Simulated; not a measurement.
# Energy of ScF3 along a strain of the cell

System: ScF3 (Pm-3m, 4 atoms in the cell).
Method: DFT, r2SCAN, PAW with the program's default frozen-core files, scalar-relativistic; levels at fixed fractional wave vectors of a strained or displaced cell, no spin polarisation.

The 7 runs differ only in the geometry, by a strain of the cell at fixed fractional positions. Against run 4, the strain is εxx = η, εyy = η and εzz = η. The structure derives from an entry of the Crystallography Open Database.

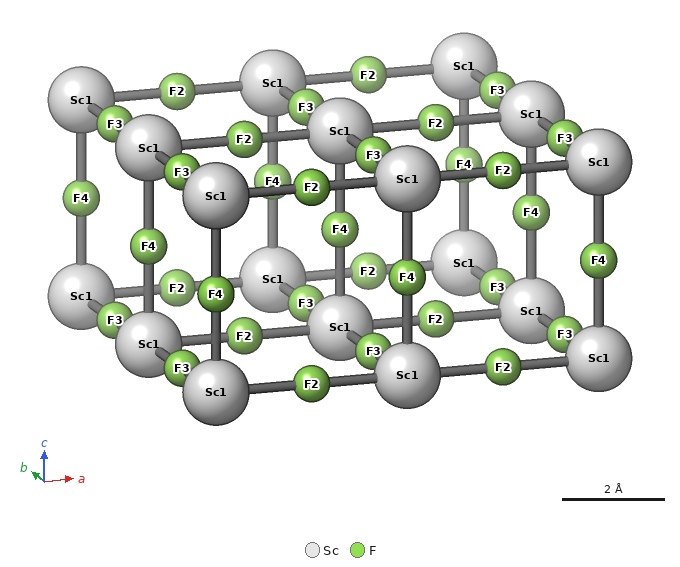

Figure 1. The structure of run 4 (ball-and-stick view of the cell of the calculation, repeated 2 × 2 × 1, seen slightly off an axis; atoms are numbered from 1 in the order of the input). An atom can appear more than once, as a periodic image.

### Input of run 4
```yaml
crystal:
  lattice:
    - [2.81439533744, 1.62489190568, 2.29787618142]
    - [-2.81439533744, 1.62489190568, 2.29787618142]
    - [0.0, -3.24978381135, 2.29787618142]
  atoms:
    - { symbol: Sc, position: [0.0, 0.0, 0.0] }
    - { symbol: F, position: [0.5, -1.0160995e-05, 1.000010160995] }
    - { symbol: F, position: [1.000010160995, 0.5, -1.0160995e-05] }
    - { symbol: F, position: [-1.0160995e-05, 1.000010160995, 0.5] }
kpoints:
  mp_grid: { grid: [6, 6, 6] }
scf:
  occupations: { method: fixed }
  convergence: { dr2_threshold: 1.0e-10 }
hamiltonian:
  xc: r2scan
  pseudopotentials: { kind: paw }
output:
  forces: true
  stress: true
  eigenstates:
    kpoints:
      - [0.0, 0.0, 0.0]
      - [0.499909514, 0.499909514, 0.499909514]
      - [-0.5, 0.0, 0.0]
      - [0.0, -0.5, 0.0]
      - [0.0, 0.0, -0.5]
      - [-0.5, 0.5, 0.0]
      - [-0.5, 0.0, 0.5]
      - [0.0, -0.5, 0.5]
  eigenvalues: true
```

Command:
```bash
dft run input.yaml --threads 1 --pin off --max-ram 3072MiB --backend cpu --events-out ev --progress --plain --runs-dir out
```

Lattice vectors (Å) and fractional positions of run 4:
```
   2.814395    1.624892    2.297876
  -2.814395    1.624892    2.297876
   0.000000   -3.249784    2.297876
Sc  0.000000  0.000000  0.000000
F   0.500000 -0.000010  1.000010
F   1.000010  0.500000 -0.000010
F  -0.000010  1.000010  0.500000
```

Run 2 differs from it as follows:
```diff
-    - [2.81439533744, 1.62489190568, 2.29787618142]
-    - [-2.81439533744, 1.62489190568, 2.29787618142]
-    - [0.0, -3.24978381135, 2.29787618142]
+    - [2.77052531757, 1.59956353789, 2.26196297317]
+    - [-2.77052531757, 1.59956353789, 2.26196297317]
+    - [0.0, -3.19912707579, 2.26196297317]
-    - { symbol: F, position: [0.5, -1.0160995e-05, 1.000010160995] }
-    - { symbol: F, position: [1.000010160995, 0.5, -1.0160995e-05] }
-    - { symbol: F, position: [-1.0160995e-05, 1.000010160995, 0.5] }
+    - { symbol: F, position: [0.5, -1.6510291e-05, 1.000016510291] }
+    - { symbol: F, position: [1.000016510291, 0.5, -1.6510291e-05] }
+    - { symbol: F, position: [-1.6510291e-05, 1.000016510291, 0.5] }
```

### Results, with one run withheld

| run | strain parameter η (%) | free energy per atom, from the lowest run given (meV) | pressure (GPa) | gap on the mesh (eV) |
| --- | --- | --- | --- | --- |
| 1 | −2.6389 | 76.63 | 15.00 | 7.63 |
| 2 | −1.5611 | ? | ? | ? |
| 3 | −0.8221 | 20.56 | 7.04 | 7.33 |
| 4 | 0.0000 | 7.32 | 4.02 | 7.19 |
| 5 | 0.5978 | 1.99 | 2.03 | 7.09 |
| 6 | 1.2598 | 0.00 | 0.01 | 6.98 |
| 7 | 1.9803 | 2.20 | −1.99 | 6.86 |

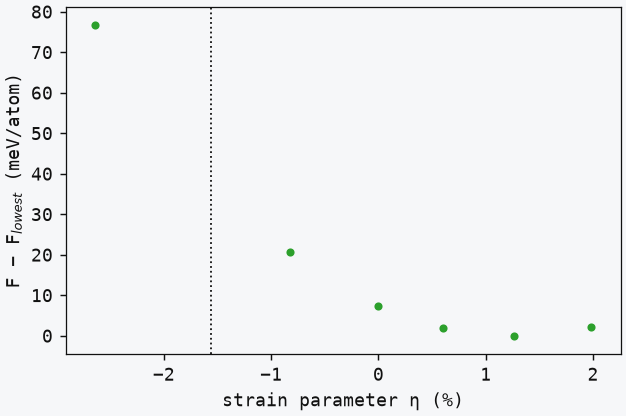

Figure 2. Free energy per atom of the runs given; the dotted line marks run 2.

What should run 2 give?

A cubic polynomial in the coordinate, fitted to the 6 runs given, misses them by under 0.01 meV per atom. With x = η − 0.0628, it reads F = 6.5972 − 11.237 x + 4.9843 x² − 0.16697 x³ (meV per atom). At run 2 it gives 38.70 meV per atom, and the run itself gives 38.67. The fit has its minimum at η = 1.2623 %. The gap on the mesh goes, without turning, from 7.63 eV in run 1 to 6.86 eV in run 7; run 2 has 7.45 eV. These are gaps of this functional on this mesh, which can miss the band edges; they aren't the measured gap.

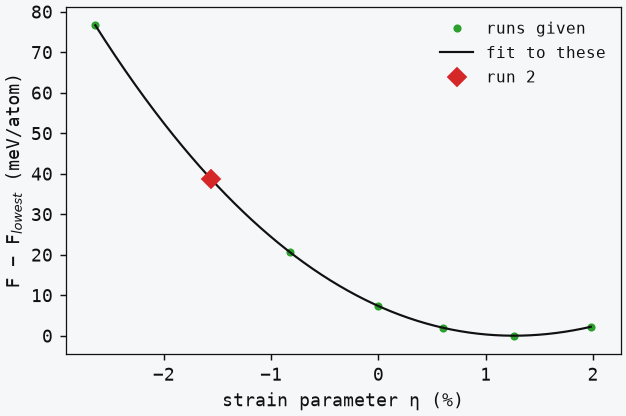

Figure 3. The fit and the withheld run.

### Output, shortened to warnings, some set-up lines, iterations and results (run 2)
```
Basis set: ecut = 500 eV, 1551 PW (Γ), exchange–correlation on 120×120×120 points (64 copies of the dense FFT grid, shifted against one another)
Symmetry: 6 space group operations
k-points: 32 of 216 (time reversal used)
Initial density: superposition of atomic densities (neutral atoms: chi_scale 0, normalization atom), corrected by the library's trained network
[...]
SCF iter   1: F=—  HF=-4577.997076 eV  |F-HF|=—  |Δ(HF+E_count)|=         —  Δρ=1.28e-2  dr2=9.33e-2  dr2_τ=1.37e-1  ethr=1.77e-3  ⟨swp⟩=4.0  Hψ=2641  notcnv=0  defer=34
SCF iter   2: F=—  HF=-4578.047698 eV  |F-HF|=—  |Δ(HF+E_count)|=   5.06e-2  Δρ=5.03e-3  dr2=5.10e-3  dr2_τ=2.21e-3  ethr=2.91e-4  ⟨swp⟩=2.0  Hψ=1353  notcnv=0  defer=31
SCF iter   3: F=—  HF=-4578.047329 eV  |F-HF|=—  |Δ(HF+E_count)|=   3.68e-4  Δρ=2.03e-3  dr2=1.19e-3  dr2_τ=2.14e-4  ethr=1.59e-5  ⟨swp⟩=2.7  Hψ=1208  notcnv=0  defer=55
SCF iter   4: F=—  HF=-4578.047235 eV  |F-HF|=—  |Δ(HF+E_count)|=   9.44e-5  Δρ=3.17e-4  dr2=2.42e-5  dr2_τ=8.39e-6  ethr=3.73e-6  ⟨swp⟩=2.1  Hψ=1025  notcnv=0  defer=55
SCF iter   5: F=—  HF=-4578.047257 eV  |F-HF|=—  |Δ(HF+E_count)|=   2.20e-5  Δρ=4.00e-5  dr2=8.41e-7  dr2_τ=1.37e-7  ethr=7.55e-8  ⟨swp⟩=2.0  Hψ=1165  notcnv=0  defer=52
SCF iter   6: F=—  HF=-4578.047259 eV  |F-HF|=—  |Δ(HF+E_count)|=   2.00e-6  Δρ=8.80e-6  dr2=4.32e-8  dr2_τ=5.02e-9  ethr=2.63e-9  ⟨swp⟩=2.0  Hψ=1036  notcnv=0  defer=2
SCF iter   7: F=—  HF=-4578.047259 eV  |F-HF|=—  |Δ(HF+E_count)|=   1.80e-7  Δρ=1.76e-6  dr2=2.79e-9  dr2_τ=1.31e-10  ethr=1.35e-10  ⟨swp⟩=2.8  Hψ=1271  notcnv=0  defer=3
SCF iter   8: F=-4578.047259 eV  HF=-4578.047259 eV  |F-HF|=3.91e-11  |Δ(HF+E_count)|=   1.29e-8  Δρ=4.22e-7  dr2=7.41e-11  dr2_τ=8.53e-12  ethr=1.00e-12  ⟨swp⟩=5.1  Hψ=3251  …
SCF 1 converged in 8 iterations: F = -4578.047259 eV  dr2 = 7.41e-11
NSCF: frozen V_eff on 8 k-points
SCF converged after 8 iterations
Free energy (F): -4578.047259 eV
Harris-Foulkes:  -4578.047259 eV  (|F-HF|=3.91e-11)
Internal energy: -4578.047259 eV  (E = F + TS)
E sigma→0 (E₀):  -4578.047259 eV
Fermi energy:    -0.238747 eV
--- Per-component energies (eV) ---
  E_band       = -401.998724
  E_kinetic    = 891.946990
  E_local      = -3313.903121  (includes V_loc(G=0)·N_el)
  E_nonlocal   = 294.767845
  E_hartree    = 1256.081220
  E_xc         = -340.857475
  E_vxc        = -494.694963  (∫ρ·V_xc dr)
  E_paw        = -1572.279512  (= ΣΔE_a)
  E_vpaw       = -327.668504  (= ΣTr[D̂ρ^β])
  E_aug_tail   = 0.002897  (compensation charges beyond the density's cutoff)
  E_vtau       = 35.388099  (kinetic-family band-sum trace: ∫τ·v_τ [+ j·A + Jᵃ·Aᵃ] dr)
  E_ewald      = -1793.473436
  E_core_change = -0.332666  (= ΣΔE_core)
  E_smearing   = -0.000000  (= −TS)
  E_closure    = 0.000000  (closes the sum)
  Σ components = -4578.047259   (vs F -4578.047259, Δ=0.00e0)
--- Forces (eV/Å), atoms counted from 1 ---
  atom   1  Sc     0.00000000     0.00000000     0.00000000
  atom   2  F     -0.00002452     0.00004247     0.00000000
  atom   3  F     -0.00002452    -0.00004247    -0.00000000
  atom   4  F      0.00004904     0.00000000     0.00000000
  max |Σ_I F_I| component: 1.36e-20 eV/Å
--- Stress (GPa, compression-positive) ---
       10.045219       0.000000       0.000000
        0.000000      10.045219      -0.000000
        0.000000      -0.000000      10.047288
  P = ⅓ Tr σ = 10.0459 GPa (100.459 kbar)
```

Cost: 7 timed runs behind this (inputs of 4 atoms) took 6.9 to 8 s of wall time each (median 7.5 s), on one thread of Intel Xeon Platinum 8488C (Sapphire Rapids). The hosts were shared, and the program was a development build.
